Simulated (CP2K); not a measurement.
**C2H2 (acetylene) at PM3**

Aim: the vertical ionisation energy of C2H2 (acetylene) at PM3, from 2 runs. 

The calculation is run with CP2K 2026.2.

4 further runs of the same task are left out: 4 set aside as unsound or not needed.

**Experimental background.**

From NIST CCCBDB, for the gas: vertical ionisation energy 11.49 eV.

How close the calculation comes is told below.

## (1) The structure to begin with

The species is C2H2 (4 atoms), meant as a singlet with charge 0. SMILES: `C#C`. The shape is that of a PBE0-D4/def2-TZVP optimisation.

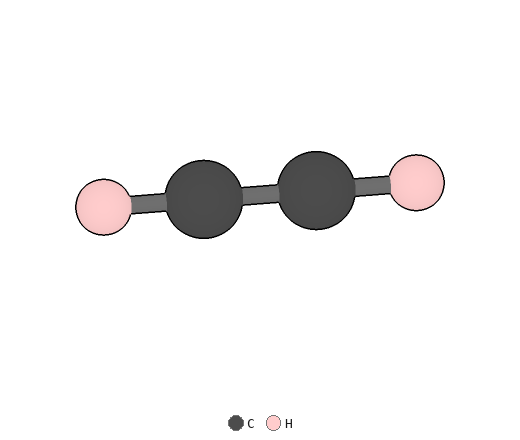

The structure, seen from a chosen angle (carbon dark grey, hydrogen pink).

## (2) A single-point energy at PM3

gas.inp

```
&GLOBAL
  PROJECT_NAME gas
  RUN_TYPE ENERGY
  PRINT_LEVEL MEDIUM
&END GLOBAL
&FORCE_EVAL
  METHOD QUICKSTEP
  &DFT
    &QS
      METHOD PM3
      EPS_DEFAULT 1.0E-10
      &SE
        &COULOMB
          CUTOFF [angstrom] 50
          RC_RANGE [angstrom] 0
        &END COULOMB
        &EXCHANGE
          CUTOFF [angstrom] 50
          RC_RANGE [angstrom] 0
        &END EXCHANGE
      &END SE
    &END QS
    ! no periodic images
    &POISSON
      PERIODIC NONE
      POISSON_SOLVER ANALYTIC
    &END POISSON
    &SCF
      SCF_GUESS ATOMIC
      EPS_SCF 1.0E-06
      MAX_SCF 40
      &OT
        MINIMIZER DIIS
        PRECONDITIONER FULL_SINGLE_INVERSE
      &END OT
      &OUTER_SCF
        EPS_SCF 1.0E-06
        MAX_SCF 8
      &END OUTER_SCF
    &END SCF
    &PRINT
      &MOMENTS
        PERIODIC F
        REFERENCE COM
        MAX_MOMENT 1
      &END MOMENTS
      &MO_CUBES
        NLUMO 5
        NHOMO -1
        WRITE_CUBE F
      &END MO_CUBES
      &HIRSHFELD OFF
      &END HIRSHFELD
    &END PRINT
  &END DFT
  ! atoms, cell and kinds
  &SUBSYS
    &CELL
      ABC 10.9 13 11.1
      PERIODIC NONE
    &END CELL
    &COORD
      SCALED T
      C    0.51426606   0.45830000   0.51805405
      C    0.48573394   0.54170000   0.48194595
      H    0.53965138   0.38411538   0.55017117
      H    0.46034862   0.61588462   0.44982883
    &END COORD
  &END SUBSYS
&END FORCE_EVAL
```

On the command line:

```
$ OMP_NUM_THREADS=1 cp2k.psmp gas.inp > gas.out
```

Output:

```text
CP2K| version string:                                       CP2K version 2026.2
[...]
 GLOBAL| Method name                                                        CP2K
[...]
 GLOBAL| Run type                                                         ENERGY
[...]
                             - Atoms:                                          4
[...]
                             - Spherical basis functions:                     10
[...]
 Number of electrons:                                                         10
[...]
     1 OT DIIS     0.80E-01    0.0     0.55025952        -8.2018662948 -8.20E+00
[...]
    29 OT DIIS     0.80E-01    0.0     0.00000070        -9.7659440008 -1.08E-11
  *** SCF run converged in    29 steps ***
  Core-core repulsion energy [eV]:                            274.34476302635989
  Core Hamiltonian energy [eV]:                              -403.09733072194871
  Two-electron integral energy [eV]:                         -273.98456646557986
  Electronic energy [eV]:                                    -540.08961395473864
  Total energy [eV]:                                         -265.74485092837875
  Atomic reference energy [eV]:                               267.94617113282135
  Heat of formation [kcal/mol]:                                50.76365388986846
[...]
 SE_DIPOLE| Moment [Debye]         -0.00000037       0.00000480      -0.00000065
 SE_DIPOLE| Derivative [a.u.]       0.00000000       0.00000000       0.00000000
 *** WARNING in qs_scf_post_se.F:140 :: Printing of MO cube files not ***
 *** implemented for Semi-Empirical method.                           ***
 ENERGY| Total FORCE_EVAL ( QS ) energy [hartree]             -9.765944000835898
[...]
```

Wall time 0.44 s (1 thread of Arm Neoverse V1, shared host).

## (3) The doublet cation at the same level

molecule.inp

```
&GLOBAL
  PROJECT_NAME molecule
  RUN_TYPE ENERGY
  PRINT_LEVEL MEDIUM
&END GLOBAL

&FORCE_EVAL
  METHOD QS
  &DFT
    CHARGE 1
    MULTIPLICITY 2
    SPIN_POLARIZED T
    ! Quickstep
    &QS
      METHOD PM3
      EPS_DEFAULT 1.0E-10
      &SE
        &COULOMB
          CUTOFF [angstrom] 50
          RC_RANGE [angstrom] 0
        &END COULOMB
        &EXCHANGE
          CUTOFF [angstrom] 50
          RC_RANGE [angstrom] 0
        &END EXCHANGE
      &END SE
    &END QS
    ! cluster boundary conditions
    &POISSON
      PERIODIC NONE
      POISSON_SOLVER ANALYTIC
    &END POISSON
    ! self-consistent field
    &SCF
      SCF_GUESS ATOMIC
      EPS_SCF 1.0E-06
      MAX_SCF 40
      &OT ON
        MINIMIZER DIIS
        PRECONDITIONER FULL_SINGLE_INVERSE
      &END OT
      &OUTER_SCF
        EPS_SCF 1.0E-06
        MAX_SCF 8
      &END OUTER_SCF
    &END SCF
    &PRINT
      &MOMENTS
        PERIODIC F
        REFERENCE COM
        MAX_MOMENT 1
      &END MOMENTS
      &MO_CUBES
        NLUMO 5
        NHOMO -1
        WRITE_CUBE F
      &END MO_CUBES
      &HIRSHFELD OFF
      &END HIRSHFELD
    &END PRINT
  &END DFT
  &SUBSYS
    &CELL
      ABC [angstrom] 10.9 13 11.1
      PERIODIC NONE
    &END CELL
    &COORD
      SCALED T
      C    0.51426606   0.45830000   0.51805405
      C    0.48573394   0.54170000   0.48194595
      H    0.53965138   0.38411538   0.55017117
      H    0.46034862   0.61588462   0.44982883
    &END COORD
  &END SUBSYS
&END FORCE_EVAL
```

On the command line:

```
$ OMP_NUM_THREADS=1 cp2k.psmp -i molecule.inp -o molecule.out
```

Output:

```text
CP2K| version string:                                       CP2K version 2026.2
[...]
 GLOBAL| Method name                                                        CP2K
[...]
 GLOBAL| Run type                                                         ENERGY
[...]
                             - Atoms:                                          4
[...]
                             - Spherical basis functions:                     10
[...]
 Number of electrons:                                                          5
[...]
     1 OT DIIS     0.80E-01    0.0     0.30842419        -7.9726249317 -7.97E+00
[...]
     1 OT DIIS     0.80E-01    0.0     0.00000090        -9.3433817672 -5.48E-11
  *** SCF run converged in     1 steps ***
  Core-core repulsion energy [eV]:                            274.34476302635989
  Core Hamiltonian energy [eV]:                              -366.48202738118817
  Two-electron integral energy [eV]:                         -324.21816686188646
  Electronic energy [eV]:                                    -528.59111081213143
  Total energy [eV]:                                         -254.24634778577152
  Atomic reference energy [eV]:                               267.94617113282135
  Heat of formation [kcal/mol]:                               315.92545661392404
[...]
 SE_DIPOLE| Moment [Debye]         -0.00000512       0.00001105      -0.00000573
 SE_DIPOLE| Derivative [a.u.]       0.00000000       0.00000000       0.00000000
 *** WARNING in qs_scf_post_se.F:140 :: Printing of MO cube files not ***
 *** implemented for Semi-Empirical method.                           ***
 ENERGY| Total FORCE_EVAL ( QS ) energy [hartree]             -9.343381767205255
[...]
```

Run time: 0.8 s. Hardware: 1 thread of Arm Neoverse V1, shared host.

## (4) Summary of results

At PM3:

| quantity | value |
| --- | --- |
| singlet C2H2: total energy | -9.76594 Eh |
| singlet C2H2: dipole moment | 0.00 D |
| singlet C2H2: heat of formation | 50.8 kcal/mol |
| doublet cation: total energy | -9.34338 Eh |
| doublet cation: heat of formation | 315.9 kcal/mol |
| vertical ionisation energy (to the doublet cation) | 11.499 eV |

**Reading.** Removing an electron at fixed nuclei costs 11.50 eV (265 kcal/mol). The measured vertical value is 11.49 eV (NIST CCCBDB): this level is within 0.01 eV.
